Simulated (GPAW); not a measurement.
# Angle-resolved view of the (110) face of bcc Cs (4-atom slab)

Wanted: the bands by layer, the work function or ionisation potential, and valence spectra of the (110) face of bcc Cs (4-atom slab). Spin–orbit coupling is left out of the bands unless a step names it.

Program: GPAW 26.7.0. Level of theory: DFT, PBEsol, PAW datasets of GPAW, plane waves, scalar-relativistic. Results are calculated unless marked as measured.

## 1. The starting structure

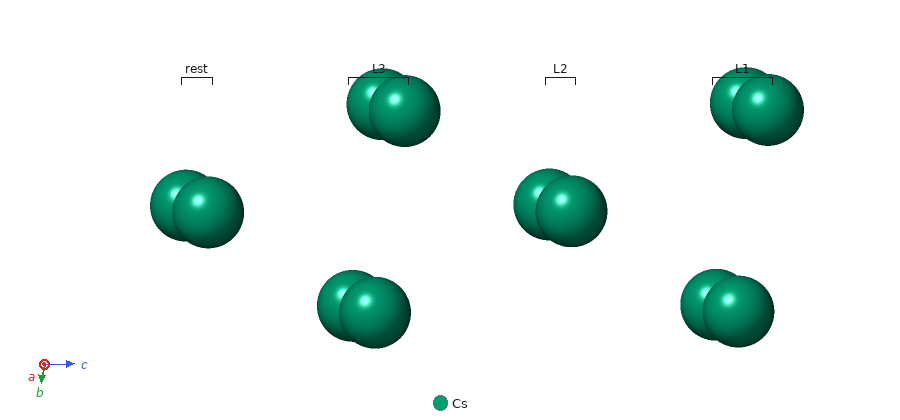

Start, viewed from the side, with the c axis across the page; caesium teal. Some periodic images of atoms are drawn too.

The cell holds 4 atoms: 4 Cs. Cell: a = 5.254 Å, b = 8.580 Å, c = 25.870 Å, α = 90.0°, β = 90.0°, γ = 144.7°. It derives from Cs. How the cell was made: stoichiometric; both faces alike. Regions: L1, 1 atom (1 Cs); L2, 1 atom (1 Cs); L3, 1 atom (1 Cs); rest, 1 atom (1 Cs). Vacuum lies along c.

Coordinates:

```
Cs
1.0
     5.25418    0.00000    0.00000
    -7.00557    4.95368    0.00000
     0.00000    0.00000   25.87005
Cs
4
Direct
  0.00000 0.00000 0.74874
  0.00000 0.50000 0.58291
  0.00000 0.00000 0.41709
  0.00000 0.50000 0.25126
```

## 2. Relaxation

The cut or typed positions aren't at rest, and spectra shift with geometry, so the relaxation comes first. 2 atoms are held to stand for the bulk.

Contents of run.py:

```python
import json
import numpy as np
from ase import Atoms
from ase.parallel import paropen
from gpaw import GPAW, PW, FermiDirac, Mixer, MixerDif, setup_paths
from ase.constraints import FixAtoms
from ase.optimize import BFGS

setup_paths.insert(0, '.')
atoms = Atoms(['Cs', 'Cs', 'Cs', 'Cs'],
              cell=[[5.254176, 0.0, 0.0], [-7.005568, 4.953685, 0.0], [0.0, 0.0, 25.870051]],
              scaled_positions=[[0.0, 0.0, 0.748744], [0.0, 0.5, 0.582915], [0.0, 0.0, 0.417085], [0.0, 0.5, 0.251256]],
              pbc=(True, True, True))
params = dict(mode=PW(420),
              xc='PBEsol',
              kpts={'size': (10, 10, 1), 'gamma': True},
              occupations=FermiDirac(0.05),
              nbands=-8,
              maxiter=200,
              txt='gs.txt',
              mixer=Mixer(0.05, 8, 80))
atoms.set_constraint(FixAtoms([1, 2]))
atoms.calc = calc = GPAW(**params)
opt = BFGS(atoms, trajectory='relax.traj', logfile='relax.log')
done = opt.run(fmax=0.03, steps=45)
atoms.get_potential_energy()
ef = calc.get_fermi_level()
nk, ns = len(calc.get_ibz_k_points()), calc.get_number_of_spins()
out = dict(free=atoms.get_potential_energy(force_consistent=True), ef=ef, nel=calc.get_number_of_electrons(), cell=atoms.cell[:], frac=atoms.get_scaled_positions(wrap=False),
           eig=[[calc.get_eigenvalues(k, s) for k in range(nk)] for s in range(ns)], forces=atoms.get_forces(apply_constraint=False), done=bool(done))
out['v'] = calc.get_electrostatic_potential().mean(axis=(0, 1))
with paropen('out.json', 'w') as f:
    json.dump(out, f, default=lambda a: a.tolist())
```

Started as:

```
$ gpaw-setup -f PBEsol Cs > setup.log
$ OMP_NUM_THREADS=1 mpirun -n 4 gpaw python run.py > run.log
```

Log:

```text
__  _  _
 | _ |_)|_||  |
 |__||  | ||/\| - 26.7.0

units:  Angstrom and eV
cores:  4
OpenMP: True

Versions:

Paths:

Git-hashes:

OMP_NUM_THREADS: 1

Environment variables:
  GPAW_CPUPY:          False
  GPAW_DEBUG:          False
  GPAW_MPI_BACKEND:    cgpaw
  GPAW_MPI_OPTIONS:    None
  GPAW_NO_C_EXTENSION: False
  GPAW_NO_GPU_MPI:     False
  GPAW_TRACE:          False
  GPAW_USE_GPUS:       False

Input parameters:
  mode=PW(ecut=420.0),
  kpts=MonkhorstPack(size=(10, 10, 1), gamma=True),
  maxiter=200,
  mixer=Pulay(name='pulay', nmaxold=8, beta=0.05, weight=80, sigma=0.015, g_ss=None),
  nbands=-8,
  occupations=Occupations(name='fermi-dirac', width=0.05, fixmagmom=False),
  xc=XC(name='PBEsol')

Diagonalizing LCAO Hamiltonian
Converting LCAO to pw mode

               Cs

         Cs

               Cs

         Cs

Atoms  # Å, Bohr magnetons
|   | symbol |         x |        y |         z |    initial magnetic moments |
|---|--------|-----------|----------|-----------|-----------------------------|
| 0 |     Cs |  0.000000 | 0.000000 | 19.370045 | ( 0.0000,  0.0000,  0.0000) |
| 1 |     Cs | -3.502784 | 2.476843 | 15.080041 | ( 0.0000,  0.0000,  0.0000) |
| 2 |     Cs |  0.000000 | 0.000000 | 10.790010 | ( 0.0000,  0.0000,  0.0000) |
| 3 |     Cs | -3.502784 | 2.476843 |  6.500006 | ( 0.0000,  0.0000,  0.0000) |

Unit cell  # Å
| periodic |         x |        y |         z |   lengths |     angles |
|----------|-----------|----------|-----------|-----------|------------|
|      yes |  5.254176 | 0.000000 |  0.000000 |  5.254176 |  90.000000 |
|      yes | -7.005568 | 4.953685 |  0.000000 |  8.580034 |  90.000000 |
|      yes |  0.000000 | 0.000000 | 25.870051 | 25.870051 | 144.735608 |

Number of symmetries: 2
Symmetry operations  # r_c * U_cc + t_c -> r_c
|   | kind |            matrix            |
|---|------|------------------------------|
| 0 |  E   |  1, 0, 0,  0, 1, 0,  0, 0, 1 |
| 1 |  C2  | -1, 0, 0,  0,-1, 0,  0, 0, 1 |

BZ-sampling:
  Number of BZ points: 100
  Number of IBZ points: 52

  Monkhorst-Pack size: [10, 10, 1]
  Monkhorst-Pack shift: [0.05, 0.05, 0.0]

K-points  # in reciprocal-cell coordinates
|     |                                coordinates |     weight |
|-----|--------------------------------------------|------------|
|   0 | (  0.00000000,   0.00000000,   0.00000000) | 0.01000000 |
|   1 | (  0.00000000,   0.10000000,   0.00000000) | 0.02000000 |
|   2 | (  0.00000000,   0.20000000,   0.00000000) | 0.02000000 |
|   3 | (  0.00000000,   0.30000000,   0.00000000) | 0.02000000 |
|   4 | (  0.00000000,   0.40000000,   0.00000000) | 0.02000000 |
|   5 | (  0.00000000,   0.50000000,   0.00000000) | 0.01000000 |
|   6 | (  0.10000000,  -0.40000000,   0.00000000) | 0.02000000 |
|   7 | (  0.10000000,  -0.30000000,   0.00000000) | 0.02000000 |
|   8 | (  0.10000000,  -0.20000000,   0.00000000) | 0.02000000 |
|   9 | (  0.10000000,  -0.10000000,   0.00000000) | 0.02000000 |
| ... |                                            |            |
|  51 | (  0.50000000,   0.50000000,   0.00000000) | 0.01000000 |

Plane wave coefficients: 13204
Cutoff: 420.0 eV

Spin-components: 1 (collinear spins)
Bands:           26
Projectors:      20
Spin-degeneracy: 2
Datatype:        complex128

  Storage: CPU
  Wave functions: 284_482_432 bytes (71_120_608 per core)
  Projectors: 196_949_376 bytes (49_237_344 per core)

Parallelization:
  kpt:    4
  domain: 1
  band:   1

Density:
  Valence electrons: 36.0
  Components: 1
  Grid points: [ 25  42 125]
  Charge: 0.0  # |e|

Potential:
  Grid points: [ 25  42 125]

species:
  Cs:
    name:    Caesium
    Z:       55.0
    valence: 9
    core:    46
    charge:  0.0  # [|e|]
    compensation charges:
      type: gauss
      rc: 0.33  # [Å]
      lmax: 2
    cutoffs:
      filter: 2.06  # [Å]
      core: 2.51  # [Å]
    projectors
    | kind |    occ | energy [eV] | rcut [Å] |
    |------|--------|-------------|----------|
    |   5s |  2.000 |     -26.762 |    1.164 |
    |   6s |  1.000 |      -2.083 |    1.164 |
    |   5p |  6.000 |     -13.550 |    1.058 |
    |    p |        |      13.661 |    1.058 |
    |    d |        |       0.000 |    1.058 |

    Using partial waves for Cs as LCAO basis

Reference energy: -846860.277810  # eV

eigensolver:
  PPCG
  Converge bands: occupied
  niter=2

density mixing:
  Pulay-Mixer
  Linear mixing parameters: 0.05
  Old densities: 8
  Fourier metric: weight=80, sigma=0.015

occupation numbers:
  Fermi-Dirac:
    width: 0.0500  # eV

poisson solver:
  ecut: 3360.0  # eV

xc functional:
  name: PBEsol with 2 nearest neighbor stencil

Initialization done in: 2.467 s

convergence criteria:
- Maximum [total energy] change in last 3 cyles: 0.0005 eV / valence electron
- Maximum integral of absolute [dens]ity change: 0.0001 electrons / valence electron
- Maximum integral of absolute [eigenst]ate change: 4e-08 eV^2 / valence electron
maximum number of iterations: 200

SCF iterations
|iter     |     time |      energy | eigst |  dens |
|---------|----------|-------------|-------|-------|
|iter:   1|       0s |   -4.906568 | -0.63 |       |
|iter:   2|      10s |   -4.730751 | -2.08 | -1.02 |
|iter:   3|      20s |   -3.812582 | -2.08 | -1.07 |
|iter:   4|      29s |   -3.416768 | -1.86 | -1.32 |
|iter:   5|      39s |   -3.415647 | -3.50 | -1.60 |
|iter:   6|      49s |   -3.404659c| -3.53 | -1.66 |
|iter:   7|      59s |   -3.404443c| -4.23 | -2.10 |
|iter:   8|      69s |   -3.404262c| -4.66 | -2.35 |
|iter:   9|      78s |   -3.404376c| -5.41 | -2.70 |
|iter:  10|      88s |   -3.404495c| -5.86 | -2.77 |
|iter:  11|      98s |   -3.404501c| -5.91 | -3.01 |
|iter:  12|     108s |   -3.404493c| -7.46c| -3.28 |
|iter:  13|     117s |   -3.404524c| -6.44 | -3.19 |
|iter:  14|     127s |   -3.404523c| -7.86c| -4.24c|

Converged in 14 steps
SCF loop duration: 135.750 s (9.696 s/step)
Energy contributions relative to reference atoms: (reference = -846860.277810)

Energy contributions:
  Kinetic:           1.942702
  Coulomb:          -1.102424
  Zero:             -0.164369
  External:          0.000000
  Xc:               -4.058043
  Entropy:          -0.044780
  Spinorbit:         0.000000
  ----------------------------
  Free energy:      -3.426913
  Extrapolated:     -3.404523

dipole moment: (-39.491961, -55.850092, -0.000051)  # |e|*Ang

Fermi level: 0.695
Eigenvalues  # (at kpt = [0.000, 0.000, 0.000])
| band index |      eig [eV] | occ [0-2] |
|------------|---------------|-----------|
|          0 |       -23.322 |     2.000 |
|        ... |               |           |
|         12 |        -9.882 |     2.000 |
|         13 |        -9.865 |     2.000 |
|         14 |        -9.852 |     2.000 |
|         15 |        -9.852 |     2.000 |
|         16 |        -0.917 |     2.000 |
|         17 |        -0.616 |     2.000 |
|         18 |        -0.132 |     2.000 |
|         19 |         0.412 |     1.993 |
|         20 |         1.400 |     0.000 |
|         21 |         1.628 |     0.000 |
|         22 |         1.980 |     0.000 |
|         23 |         2.383 |     0.000 |
|         24 |         2.554 |     0.000 |
|         25 |         2.897 |     0.000 |

No gap
No difference between direct/indirect transitions

Forces  # eV/Ang
|       x |       y |        z |
|---------|---------|----------|
| 0.00000 | 0.00000 | -0.02384 |  # Cs   0
| 0.00000 | 0.00000 |  0.00404 |  # Cs   1
| 0.00000 | 0.00000 | -0.00387 |  # Cs   2
| 0.00000 | 0.00000 |  0.02332 |  # Cs   3

Force computation time: 0.520  # s
```

The job ended after 2.4 min (4 MPI ranks of Arm Neoverse V1, shared host).

No atom moved by 0.005 Å in the relaxation.

This step gave:

```
free energy               : -3.427 eV
Fermi energy              : 0.6948 eV
work function, upper face : 2.099 eV
work function, lower face : 2.099 eV
```

(Continued in part 2 of 2.)

[Logs are printed without paths, hosts, clocks, repeated set-up lines and the standing remarks that a program may print on its own settings, such as how far it seeks lower states.]

[Hosts, paths, dates, database ids (printed as entryN), source tags and the programs' standing remarks are cut or masked in the printed files.]

[Maps of the electrostatic potential energy from the unnamed code leave out the sawtooth potential of an applied field or a dipole correction, so their vacuum need not be flat; work functions include it.]
